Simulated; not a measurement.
# k-point convergence of GW for GeSe (Pnma)

Wanted: mesh convergence of the gap correction in GeSe (Pnma).

Method: G0W0 on PBE, plane waves, PAW.

The database entry behind the starting cell differs from later determinations by our own check (about 0.3 % short), so it need not match the best structure at ambient conditions.

## Step 1: The structure

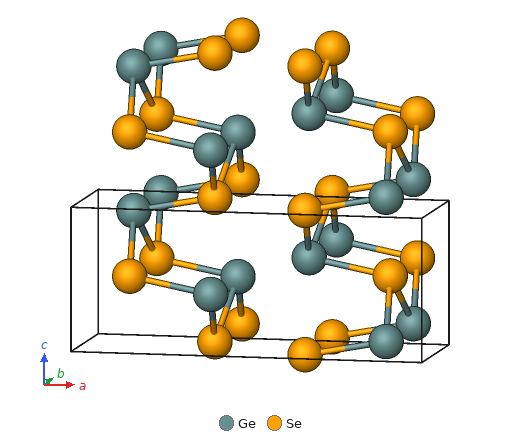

Start, viewed slightly off an axis; germanium teal, selenium orange. 1×2×2 cells are drawn. Some periodic images of atoms are drawn too.

As a file:

```cif
data_structure
_symmetry_space_group_name_H-M 'P 1'
_symmetry_Int_Tables_number 1
_cell_length_a 10.7900
_cell_length_b 3.8200
_cell_length_c 4.3800
_cell_angle_alpha 90.000
_cell_angle_beta 90.000
_cell_angle_gamma 90.000
_cell_volume 180.53
loop_
_atom_site_label
_atom_site_type_symbol
_atom_site_fract_x
_atom_site_fract_y
_atom_site_fract_z
_atom_site_occupancy
Ge1 Ge 0.12100 0.75000 0.89400 1
Ge2 Ge 0.62100 0.75000 0.60600 1
Ge3 Ge 0.37900 0.25000 0.39400 1
Ge4 Ge 0.87900 0.25000 0.10600 1
Se5 Se 0.85200 0.75000 0.49700 1
Se6 Se 0.35200 0.75000 0.00300 1
Se7 Se 0.64800 0.25000 0.99700 1
Se8 Se 0.14800 0.25000 0.50300 1
```

The cell and positions come from the Crystallography Open Database and are kept as given unless a step says otherwise. The default PAW set here is soft_2. Its files were made with PBE.

## Step 2: The 2×2×2 mesh

G0W0 replaces the xc potential by the self-energy, built once from these orbitals. Only a window of levels is corrected, while the sums run over the empty bands that the input names.

input.yaml reads:

```yaml
crystal:
  lattice:
    - [10.79, 0.0, 0.0]
    - [0.0, 3.82, 0.0]
    - [0.0, 0.0, 4.38]
  atoms:
    - { symbol: Ge, position: [0.121, 0.75, 0.894] }
    - { symbol: Ge, position: [0.621, 0.75, 0.606] }
    - { symbol: Ge, position: [0.379, 0.25, 0.394] }
    - { symbol: Ge, position: [0.879, 0.25, 0.106] }
    - { symbol: Se, position: [0.852, 0.75, 0.497] }
    - { symbol: Se, position: [0.352, 0.75, 0.003] }
    - { symbol: Se, position: [0.648, 0.25, 0.997] }
    - { symbol: Se, position: [0.148, 0.25, 0.503] }
kpoints:
  mp_grid: { grid: [2, 2, 2] }
hamiltonian:
  xc: pbe
scf:
  occupations: { method: fixed }
gw:
  n_empty_bands: 409
  ecut_chi: 100
  qp_bands: [v2, c2]
  qp_kpoints: band_edges
  screening: { model: contour_deformation }
```

Started as:

```console
dft run input.yaml --threads 3 --pin off --max-ram 64512MiB --backend cuda --events-out ev --progress --plain --runs-dir out --devices 1 --max-vram 24GiB  # rebuilt from the run's record
```

Numbers of over 12 decimals in the logs are rounded to 6 here.

What it wrote:

```text
GPUs: using 1 of 1 available (devices: 1).
Engine: dft, x86_64-unknown-linux-gnu
Pseudopotentials: kind: paw
Pseudopotential: Ge, paw, valence charge 14, recommended cutoff 420 eV (normal), Ge.paw
Pseudopotential: Se, paw, valence charge 16, recommended cutoff 420 eV (normal), Se.paw
Functional definition: PBE
  parameter kappa = 0.804
  parameter beta = 0.066725
  exchange = pbe_x(kappa = kappa, mu = beta*pi^2/3)
  correlation = pbe_c(beta = beta)
device memory: the entry about to start is reckoned to put 3.2 GiB on a device that reports 56.4 GiB free (of which the cap on the GPU budget leaves the run 24.0 GiB)
GPU FFT provider: cuFFT
GPU libraries: cuBLAS 13.8.1, cuFFT 12.4.0, cuSOLVER 12.3.2
Crystal: 8 atoms, lattice volume = 180.534 Å³
Basis set: ecut = 420 eV, 3547 PW (Γ)
Bands: 72, of which v1, the nominal top of the filled ones, is band 60 counted from 1 (59 counted from 0)
Symmetry: 8 space group operations
Space group: Pnma (ITA 62), of the structure as read, at distance tolerance 5.7e-5 Å
k-points: 8
Non-local potential: Ge, projectors of the file, l = 0: 2, l = 1: 2, l = 2: 3, l = 3: 1
Non-local potential: Se, projectors of the file, l = 0: 2, l = 1: 2, l = 2: 3, l = 3: 1
PAW form: soft (Blöchl's): semilocal exchange-correlation on the pseudo side does not see the compensation charge
PAW one-centre angular grid: Ge, 590 points (default); XC on 64 Gauss nodes
PAW one-centre angular grid: Se, 590 points (default); XC on 64 Gauss nodes
Initial density: superposition of atomic densities (neutral atoms: chi_scale 0, normalization atom), corrected by the library's trained network
Initial wavefunctions: pseudopotential atomic-orbital guess
GPU buffer pool allocated for 60750 grid points (all kernels)
GPU transforms: local potential and band sums: pruned to the plane-wave sphere, on 75×25×30
Functional: x = pbe(κ = 0.804, μ = 0.219515), c = pbe(β = 0.066725)
SCF iter   1: F=—  HF=-39056.871257 eV  |F-HF|=—  |Δ(HF+E_count)|=         —  Δρ=4.38e-3  dr2=8.11e-2  ethr=1.77e-3  ⟨swp⟩=4.6  Hψ=1742  notcnv=0  defer=72
preconditioner: auto → Resta (q_TF=auto, 2.549 Å⁻¹)  ε∞=2.8  [insulator: Δε(μ)=0.725 eV  Ē_g=18.651 eV  n_scr=56 (ndim 8)  ℏωp=24.7 eV  f_vac=0.000  ε∞_Penn≈2.8]
SCF iter   2: F=—  HF=-39056.849056 eV  |F-HF|=—  |Δ(HF+E_count)|=   2.22e-2  Δρ=1.85e-3  dr2=1.02e-2  ethr=6.76e-5  ⟨swp⟩=2.0  Hψ=756  notcnv=0  defer=76
SCF iter   3: F=—  HF=-39056.847233 eV  |F-HF|=—  |Δ(HF+E_count)|=   1.82e-3  Δρ=7.26e-4  dr2=1.24e-3  ethr=8.50e-6  ⟨swp⟩=2.0  Hψ=1033  notcnv=0  defer=76
SCF iter   4: F=—  HF=-39056.847165 eV  |F-HF|=—  |Δ(HF+E_count)|=   6.79e-5  Δρ=2.91e-4  dr2=1.84e-4  ethr=1.03e-6  ⟨swp⟩=2.0  Hψ=1033  notcnv=0  defer=76
SCF iter   5: F=—  HF=-39056.847211 eV  |F-HF|=—  |Δ(HF+E_count)|=   4.58e-5  Δρ=6.58e-5  dr2=6.53e-6  ethr=1.53e-7  ⟨swp⟩=2.0  Hψ=669  notcnv=0  defer=43
SCF iter   6: F=—  HF=-39056.847217 eV  |F-HF|=—  |Δ(HF+E_count)|=   6.25e-6  Δρ=2.65e-5  dr2=9.12e-7  ethr=5.44e-9  ⟨swp⟩=2.0  Hψ=1013  notcnv=0  defer=43
SCF iter   7: F=—  HF=-39056.847217 eV  |F-HF|=—  |Δ(HF+E_count)|=   1.61e-7  Δρ=9.34e-6  dr2=1.02e-7  ethr=7.60e-10  ⟨swp⟩=2.0  Hψ=853  notcnv=0  defer=43
SCF iter   8: F=-39056.847217 eV  HF=-39056.847217 eV  |F-HF|=7.73e-9  |Δ(HF+E_count)|=   1.30e-7  Δρ=1.77e-6  dr2=4.63e-9  ethr=8.33e-11  ⟨swp⟩=7.9  Hψ=1815  notcnv=0
SCF 1 converged in 8 iterations: F = -39056.847217 eV  dr2 = 4.63e-9
[...]
device memory: the entry about to start is reckoned to put 4.1 GiB on a device that reports 56.3 GiB free (of which the cap on the GPU budget leaves the run 24.0 GiB)
NSCF: frozen V_eff on 8 k-points
[...]
device memory: the entry about to start is reckoned to put 5.0 GiB on a device that reports 56.4 GiB free (of which the cap on the GPU budget leaves the run 24.0 GiB)
NSCF: frozen V_eff on 8 k-points
G₀W₀ screening: q 1/8
[... further progress lines ...]
SCF converged after 8 iterations
Free energy (F): -39056.847217 eV
Harris-Foulkes:  -39056.847217 eV  (|F-HF|=7.73e-9)
Internal energy: -39056.847217 eV  (E = F + TS)
E sigma→0 (E₀):  -39056.847217 eV
Fermi energy:    8.824392 eV
--- Per-component energies (eV) ---
  E_band       = -2044.724840
  E_kinetic    = 916.164724
  E_local      = -18639.113677  (includes V_loc(G=0)·N_el)
  E_nonlocal   = -725.297564
  E_hartree    = 8697.594059
  E_xc         = -719.778875
  E_vxc        = -651.126271  (∫ρ·V_xc dr)
  E_paw        = -15705.504384  (= ΣΔE_a)
  E_vpaw       = -340.537196  (= ΣTr[D̂ρ^β])
  E_aug_tail   = -0.001200  (compensation charges beyond the density's cutoff)
  E_ewald      = -12880.910302
  E_smearing   = -0.000000  (= −TS)
  E_closure    = 0.000000  (closes the sum)
  Σ components = -39056.847217   (vs F -39056.847217, Δ=0.00e0)
--- Band table (eV; the first three rows and the last of 8) ---
  k-point 0: bands = [... 56 lower, 7.6144, 7.7822, 8.0893, 8.8244, 9.5230, 11.5823, 11.6860, 11.6957, ... 8 higher]
  k-point 1: bands = [... 56 lower, 7.9114, 7.9114, 8.5263, 8.5263, 10.2445, 10.2445, 10.9681, 10.9681, ... 8 higher]
  k-point 2: bands = [... 56 lower, 7.4129, 7.4129, 7.6883, 7.6883, 10.0275, 10.0275, 10.1231, 10.1231, ... 8 higher]
  k-point 7: bands = [... 56 lower, 7.4085, 7.4085, 7.4085, 7.4085, 11.4593, 11.4593, 11.4593, 11.4593, ... 8 higher]
--- G₀W₀: contour deformation, 7 samples at zero and on the imaginary axis and 1 off it, 8 q-points, 409 empty bands' worth ---
  eigenvalues of the whole cell's RPA ε∞ on this k-mesh (on a slab, of 1 + 4πα/V) = 15.8694, 16.9989, 21.3274; static W/v taken at q = 0 is 0.069157
  bands read: the sum over 469 bands ends inside a degenerate multiplet in 7 slots, whose members it reads at an even weight; the widest, k=6: bands 469 to 472 (counted from 1) at 1/4 each
  gw.qp_kpoints: band_edges: 8 of 8 stored k-points solved, in 1 pass; an edge of the gap read off the rows below is read off those points alone
    ik  band        ε_KS         Σx   Σc(E_QP)       V_xc       Z   E_QP_lin       E_QP  E_QP is
     0    59      8.0893   -16.3574     1.6270   -14.3510  0.7437     7.7067     7.7098  root
     0    60      8.8244   -16.3861     1.0255   -15.0537  0.7572     8.5163     8.5175  root
     0    61      9.5230    -9.0213    -3.0713   -12.1001  0.7841     9.5305     9.5305  root
     0    62     11.5823    -7.7427    -4.2243   -11.9286  0.7511    11.5439    11.5438  root
     1    59      8.5263   -15.9920     0.9445   -14.7625  0.7526     8.2402     8.2414  root
     1    60      8.5263   -15.9920     0.9445   -14.7625  0.7526     8.2402     8.2414  root
     1    61     10.2445    -9.5609    -3.6331   -13.2748  0.7608    10.3254    10.3253  root
     1    62     10.2445    -9.5609    -3.6331   -13.2748  0.7608    10.3254    10.3253  root
     2    59      7.6883   -16.0601     1.2613   -14.4373  0.7526     7.3244     7.3268  root
     2    60      7.6883   -16.0601     1.2613   -14.4373  0.7526     7.3244     7.3268  root
     2    61     10.0275    -8.2809    -3.5927   -11.8632  0.7704    10.0172    10.0172  root
     2    62     10.0275    -8.2809    -3.5927   -11.8632  0.7704    10.0172    10.0172  root
     3    59      7.3470   -15.9195     1.6021   -13.9050  0.7438     6.9310     6.9347  root
     3    60      7.3470   -15.9195     1.6021   -13.9050  0.7438     6.9310     6.9347  root
[...]
6    62     10.3804    -9.1735    -3.7524   -12.9857  0.7635    10.4402    10.4401  root
     7    59      7.4085   -16.2098     1.5584   -14.2454  0.7462     6.9991     7.0024  root
     7    60      7.4085   -16.2098     1.5584   -14.2454  0.7462     6.9991     7.0024  root
     7    61     11.4593    -8.4138    -3.7850   -12.2439  0.7716    11.5045    11.5044  root
     7    62     11.4593    -8.4138    -3.7850   -12.2439  0.7716    11.5045    11.5044  root
```

The job ended after 14 s (1 × NVIDIA H100 80GB HBM3 (shared by 3 runs) with 3 threads of AMD EPYC 7R13 (Zen 3), shared host; peak memory 1.7 GiB; 24 s of CPU time).

Numbers from this step:

```
bands summed                                 : 469
RPA ε∞ on this mesh (eigenvalues)            : 15.87, 17.00, 21.33
plane waves in the screening matrix          : 397
q-points in the mesh                         : 8
G0W0 gap on the mesh                         : 1.013 eV
k of the valence top                         : 0, 0, 0
k of the conduction bottom                   : 0, 0, 0
starting gap on the mesh                     : 0.6986 eV
Z at the valence top                         : 0.7572
Z at the conduction bottom                   : 0.7841
least direct G0W0 gap on the computed points : 1.013 eV
```

The gap on the mesh goes from 0.70 eV to 1.01 eV, a correction of +0.31 eV. Between the two edge states, bare exchange in place of the xc potential would open the gap by 4.41 eV, and correlation takes back 4.10 eV.

## Step 3: The 2×4×2 mesh

Only the mesh changes. It samples the long-range screening, which converges on its own terms.

input.yaml, as its differences from that of step 2:

```diff
@@ -15,3 +15,3 @@
 kpoints:
-  mp_grid: { grid: [2, 2, 2] }
+  mp_grid: { grid: [2, 4, 2] }
 hamiltonian:
```

What it wrote:

```text
GPUs: using 1 of 1 available (devices: 1).
[...]
GPU FFT provider: cuFFT
GPU libraries: cuBLAS 13.8.1, cuFFT 12.4.0, cuSOLVER 12.3.2
Crystal: 8 atoms, lattice volume = 180.534 Å³
Basis set: ecut = 420 eV, 3547 PW (Γ)
Bands: 72, of which v1, the nominal top of the filled ones, is band 60 counted from 1 (59 counted from 0)
[... 1 set-up line as in the run before ...]
[...]
k-points: 12 of 16
[...]
GPU buffer pool allocated for 60750 grid points (all kernels)
[...]
SCF iter   1: F=—  HF=-39057.955688 eV  |F-HF|=—  |Δ(HF+E_count)|=         —  Δρ=1.40e-3  dr2=5.11e-3  ethr=1.77e-3  ⟨swp⟩=4.7  Hψ=2608  notcnv=0  defer=112
[...]
SCF iter   7: F=-39057.954269 eV  HF=-39057.954269 eV  |F-HF|=5.47e-9  |Δ(HF+E_count)|=   1.07e-7  Δρ=3.13e-6  dr2=1.25e-8  ethr=8.33e-11  ⟨swp⟩=8.6  Hψ=2953  notcnv=0
SCF 1 converged in 7 iterations: F = -39057.954269 eV  dr2 = 1.25e-8
[...]
0    59      8.0579   -16.4157     1.6580   -14.3702  0.7405     7.6668     7.6703  root
     0    60      8.7903   -16.4883     1.0898   -15.0849  0.7540     8.4752     8.4767  root
     0    61      9.5254    -8.7489    -3.3278   -12.1041  0.7737     9.5528     9.5528  root
     0    62     11.5429    -7.9205    -4.0071   -11.9216  0.7590    11.5370    11.5370  root
     1    59      8.4936   -15.7614     0.7129   -14.7835  0.7566     8.2277     8.2287  root
     1    60      8.4936   -15.7614     0.7129   -14.7835  0.7566     8.2277     8.2287  root
     1    61     10.2317    -9.8230    -3.4157   -13.3201  0.7673    10.3132    10.3131  root
     1    62     10.2317    -9.8230    -3.4157   -13.3201  0.7673    10.3132    10.3131  root
[...]
11    59      7.3811   -16.3984     1.7276   -14.2613  0.7385     6.9676     6.9716  root
    11    60      7.3811   -16.3984     1.7276   -14.2613  0.7385     6.9676     6.9716  root
    11    61     11.4445    -8.2738    -3.9021   -12.2389  0.7640    11.5075    11.5074  root
    11    62     11.4445    -8.2738    -3.9021   -12.2389  0.7640    11.5075    11.5074  root
[key lines of the parts left out:]
SCF converged after 7 iterations
Free energy (F): -39057.954269 eV
Fermi energy:    8.790296 eV
```

The job ended after 30 s (1 × NVIDIA H100 80GB HBM3 (shared by 3 runs) with 3 threads; peak memory 1.9 GiB).

This step gave:

```
bands summed                                 : 469
RPA ε∞ on this mesh (eigenvalues)            : 12.91, 14.05, 21.16
plane waves in the screening matrix          : 397
q-points in the mesh                         : 16
G0W0 gap on the mesh                         : 1.076 eV
k of the valence top                         : 0, 0, 0
k of the conduction bottom                   : 0, 0, 0
starting gap on the mesh                     : 0.7351 eV
Z at the valence top                         : 0.7540
Z at the conduction bottom                   : 0.7737
least direct G0W0 gap on the computed points : 1.076 eV
```

Against the run with 2×2×2 mesh, 409 empty bands, screening to 100 eV, the gap moves by +0.06 eV, while the start moved by +0.04 eV.

## Step 4: The 2×4×4 mesh

input.yaml, as its differences from that of step 3:

```diff
@@ -15,3 +15,3 @@
 kpoints:
-  mp_grid: { grid: [2, 4, 2] }
+  mp_grid: { grid: [2, 4, 4] }
 hamiltonian:
```

What it wrote:

```text
GPUs: using 1 of 1 available (devices: 1).
[...]
GPU FFT provider: cuFFT
GPU libraries: cuBLAS 13.8.1, cuFFT 12.4.0, cuSOLVER 12.3.2
Crystal: 8 atoms, lattice volume = 180.534 Å³
Basis set: ecut = 420 eV, 3547 PW (Γ)
Bands: 72, of which v1, the nominal top of the filled ones, is band 60 counted from 1 (59 counted from 0)
[... 1 set-up line as in the run before ...]
[...]
k-points: 18 of 32
[...]
1    62     10.4118    -9.4416    -3.6044   -13.1510  0.7701    10.5169    10.5167  root
[...]
15    59      7.2763   -15.5597     1.4165   -13.7629  0.7418     6.8925     6.8960  root
    15    60      7.2763   -15.5597     1.4165   -13.7629  0.7418     6.8925     6.8960  root
    15    61     10.3731    -9.3487    -3.5731   -12.9991  0.7679    10.4506    10.4504  root
    15    62     10.3731    -9.3487    -3.5731   -12.9991  0.7679    10.4506    10.4504  root
[key lines of the parts left out:]
SCF converged after 6 iterations
Free energy (F): -39057.959961 eV
Fermi energy:    8.793721 eV
```

Wall time 20 s (1 × NVIDIA H100 80GB HBM3 (shared by 3 runs) with 3 threads); peak memory 2.2 GiB.

This step gave:

```yaml
bands_summed: 469
rpa_eps_infinity_on_this_mesh_eigenvalues: 13.16, 14.10, 21.60
plane_waves_in_the_screening_matrix: 397
g0w0_gap_on_the_mesh: 1.075 eV
k_of_the_valence_top: 0, 0, 0
k_of_the_conduction_bottom: 0, 0, 0
starting_gap_on_the_mesh: 0.7349 eV
least_direct_g0w0_gap_on_the_computed_points: 1.075 eV
```

Against the run with 2×4×2 mesh, 409 empty bands, screening to 100 eV, the gap moves by −0.001 eV.

## Step 5: The 2×6×6 mesh

input.yaml, as its differences from that of step 4:

```diff
@@ -15,3 +15,3 @@
 kpoints:
-  mp_grid: { grid: [2, 4, 4] }
+  mp_grid: { grid: [2, 6, 6] }
 hamiltonian:
```

What it wrote:

```text
GPUs: using 1 of 1 available (devices: 1).
[...]
GPU FFT provider: cuFFT
GPU libraries: cuBLAS 13.8.1, cuFFT 12.4.0, cuSOLVER 12.3.2
Crystal: 8 atoms, lattice volume = 180.534 Å³
Basis set: ecut = 420 eV, 3547 PW (Γ)
Bands: 72, of which v1, the nominal top of the filled ones, is band 60 counted from 1 (59 counted from 0)
[... 1 set-up line as in the run before ...]
[...]
k-points: 32 of 72
[...]
1    62     10.9821    -9.5019    -3.7804   -13.4101  0.7648    11.1102    11.1100  root
[...]
31    59      7.3891   -16.4678     1.8025   -14.2615  0.7371     6.9813     6.9854  root
    31    60      7.3891   -16.4678     1.8025   -14.2615  0.7371     6.9813     6.9854  root
    31    61     11.4494    -8.2149    -3.9603   -12.2366  0.7639    11.5108    11.5107  root
    31    62     11.4494    -8.2149    -3.9603   -12.2366  0.7639    11.5108    11.5107  root
[key lines of the parts left out:]
SCF converged after 7 iterations
Free energy (F): -39057.912405 eV
Fermi energy:    8.894315 eV
```

It took 1.9 min on 1 × NVIDIA H100 80GB HBM3 (shared by 3 runs) with 3 threads; peak memory 3 GiB.

This step gave:

```
bands summed                                 : 469
RPA ε∞ on this mesh (eigenvalues)            : 16.33, 16.81, 21.65
plane waves in the screening matrix          : 397
G0W0 gap on the mesh                         : 0.9384 eV
k of the valence top                         : 0, 0, 0.3333
k of the conduction bottom                   : 0, 0, 0
starting gap on the mesh                     : 0.6362 eV
least direct G0W0 gap on the computed points : 1.068 eV
```

Against the run with 2×4×4 mesh, 409 empty bands, screening to 100 eV, the gap moves by −0.14 eV, while the start moved by −0.10 eV. A band edge is found at another k point on this mesh.

## Step 6: The meshes together

Times are wall times on 1 × NVIDIA H100 80GB HBM3 (shared by 3 runs) with 3 threads of AMD EPYC 7R13 (Zen 3), shared host, good to a factor of about two.

```
 mesh  points  irreducible  start (eV)  G0W0 (eV)  shift (eV)  RPA ε∞ (mean)     time
2×2×2       8            8       0.699      1.013      +0.314          18.07     14 s
2×4×2      16           12       0.735      1.076      +0.341          16.04     30 s
2×4×4      32           18       0.735      1.075      +0.340          16.28     20 s
2×6×6      72           32       0.636      0.938      +0.302          18.27  1.9 min
```

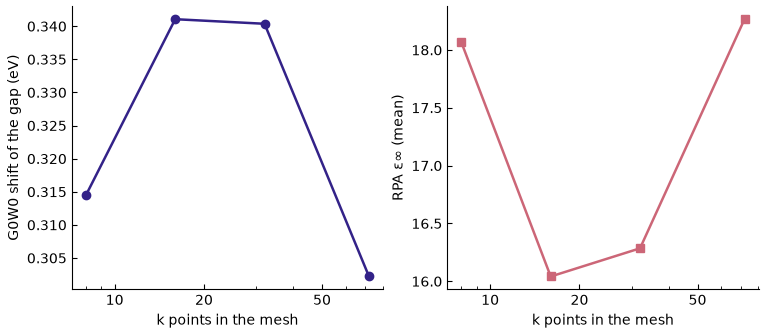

Shift and screening against the mesh.

## Step 7: Outcome

| Quantity | Value |
| --- | --- |
| 2×2×2 | 1.013 eV (shift +0.314) |
| 2×4×2 | 1.076 eV (shift +0.341) |
| 2×4×4 | 1.075 eV (shift +0.340) |
| 2×6×6 | 0.938 eV (shift +0.302) |
| settings | PBE start, 409 empty bands, 100 eV |

In words: The shift is +0.31 eV on 2×2×2 and +0.30 eV on 2×6×6. On 2×6×6 the edges lie at (0.000, 0.000, 0.333) and Γ, on 2×4×4 at Γ and Γ, so these two shifts belong to different pairs of states. The RPA ε∞ (mean) ranges from 16.04 to 18.27 and ends at 18.27. The starting gap changes too, by 0.10 eV, since the meshes hold different points and converge the density differently. From 8 to 72 points the time grows 8.3-fold. Bands and cutoff are modest here, so the values stand off the basis limit. The 2×6×6 mesh is coarse for this cell (its supercell is 22 Å along the shortest edge). The RPA ε∞ on it, from the PBE start, is 16.33, 16.81 and 21.65; such meshes misread the long-range screening, most where the gap is narrow. The many-body steps are scalar-relativistic: spin-orbit coupling is not in them.

[Paths, hosts, dates, memory and timing lines, banners, echoed tables and standing remarks are left out of the program output.]

[Logs are printed without paths, hosts, clocks, repeated set-up lines and the standing remarks that a program may print on its own settings, such as how far it seeks lower states.]

[Runs of the session that timed out or met a known fault of the program may be left out.]

[Cells called generated may have been cut or substituted from an entry of the Crystallography Open Database or the Materials Project.]

[Hosts, paths, dates, database ids (printed as entryN), source tags and the programs' standing remarks are cut or masked in the printed files.]
